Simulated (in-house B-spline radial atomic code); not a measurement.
# Am⁵⁴⁺: excited configurations

How much energy does it take to promote electrons of Am⁵⁴⁺ to other shells? Each configuration is solved by itself and compared with the reference.

Method: Dirac-Hartree-Fock, average of configuration, Fermi nucleus, basis-set limit. Code: in-house B-spline radial atomic code version 1.

### Step 1. What is computed

- element: americium (Z = 95)
- charge: +54
- electrons: 41
- configuration: [Kr] 4d5
- Hamiltonian: Dirac-Coulomb
- nucleus: Fermi, rms radius 5.905 fm

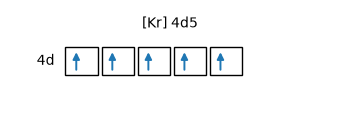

The shells outside the core, filled by Hund's rule for the drawing.

The boxes draw the filling by Hund's rule, which heavy ions in jj coupling don't follow; these runs average over all states of the configuration.

Input settings:

```ini
Z = 95
electrons = 41.0
configuration = [Kr] 4d5
hamiltonian = dirac
method = hf
spin_polarised = False
nucleus = fermi
rms_radius = 5.9048
mass_number = 243
atomic_mass = 243.061379889
speed_of_light = 137.035999084
```

The reference is known from an earlier run: -28304.488042 hartree in all. Up to eight levels, counted from the top:

```
orbital  occupation  energy (eV)  <r> (bohr)
  3p3/2           4     -7528.37      0.1479
  3d3/2           4     -6943.57      0.1274
  3d5/2           6     -6728.20      0.1327
  4s1/2           2     -4115.61      0.2820
  4p1/2           2     -3936.45      0.2774
  4p3/2           4     -3584.94      0.3041
  4d3/2           2     -3327.24      0.2914
  4d5/2           3     -3257.64      0.2988
```

### Step 2. Run with [Ar] 3d9 4s2 4p5 4d5 5d1 5g1

The settings differ from step 1 so:

```diff
@@ -2,3 +2,3 @@
 electrons = 41.0
-configuration = [Kr] 4d5
+configuration = [Ar] 3d9 4s2 4p5 4d5 5d1 5g1
 hamiltonian = dirac
```

From the run's result record (rounded, not every field):

```text
{
  "status": "converged",
  "iterations": 8,
  "energy [hartree]": {"total": -28052.0248681, "kinetic": 35446.3428625, "nuclear": -68479.8164898, "coulomb": 5338.43320244, "exact_exchange": -356.984443217},
  "breit [hartree]": {"gaunt": 45.28732, "retardation": -4.658417, "frequency_dependence": -1.172606},
  "qed [hartree]": {"self_energy": 38.99905, "uehling": -10.21966, "wichmann_kroll": 0.5641476},
  "total_with_corrections [hartree]": -27983.1873743,
  "orbitals [hartree, bohr; first row names the columns]": [
    ["name", "occ", "eps", "<r>"],
    ["1s1/2", 2.0, -4740.2509, 0.013015],
    ["2s1/2", 2.0, -994.34326, 0.053712],
    ["2p1/2", 2.0, -963.10504, 0.043344],
    ["2p3/2", 4.0, -797.4523, 0.053907],
    ["3s1/2", 2.0, -335.19895, 0.13811],
    ["3p1/2", 2.0, -321.30997, 0.12952],
    ["3p3/2", 4.0, -281.09204, 0.14733],
    ["3d3/2", 3.6, -260.33753, 0.12654],
    ["3d5/2", 5.4, -252.31477, 0.13174],
    ["4s1/2", 2.0, -153.38418, 0.27965],
    ["4p1/2", 1.6667, -147.07317, 0.27463],
    ["4p3/2", 3.3333, -133.87637, 0.30099],
    ["4d3/2", 2.0, -124.50745, 0.28783],
    ["4d5/2", 3.0, -121.87824, 0.29507],
    ["5d3/2", 0.4, -73.233102, 0.51492],
    ["5d5/2", 0.6, -72.099098, 0.52386],
    ["5g7/2", 0.44444, -62.992161, 0.46461],
    ["5g9/2", 0.55556, -62.863058, 0.46644]
  ],
  "sum_r [bohr^k]": {"-1": 721.0341, "1": 7.194404, "2": 2.081319},
  "energy_minus_base [hartree]": 252.463174,
  "energy_minus_base_with_corrections [hartree]": 251.975468
}
```

Run time: 1.5 s. Hardware: 1 thread, shared host.

energy_minus_base is the energy less that of the reference run.

### Step 3. All configurations in order

| net move | configuration | energy above the reference (eV) | with Breit, QED, recoil (eV) | largest <r> (bohr) |
| --- | --- | --- | --- | --- |
| 3d, 4p → 5d, 5g | [Ar] 3d9 4s2 4p5 4d5 5d1 5g1 | 6869.87 | 6856.60 | 0.524 |

What this shows: The promotion costs 6869.87 eV. 1 of them lies more than 2 % above the ionisation threshold that Koopmans' theorem gives (3257.64 eV), where such states can decay by emitting an electron. Two partly filled shells share a symmetry and can mix in the average, which may lower the energy, for: 3d, 4p → 5d, 5g. These are averages over configurations, without correlation, not spectroscopic levels.
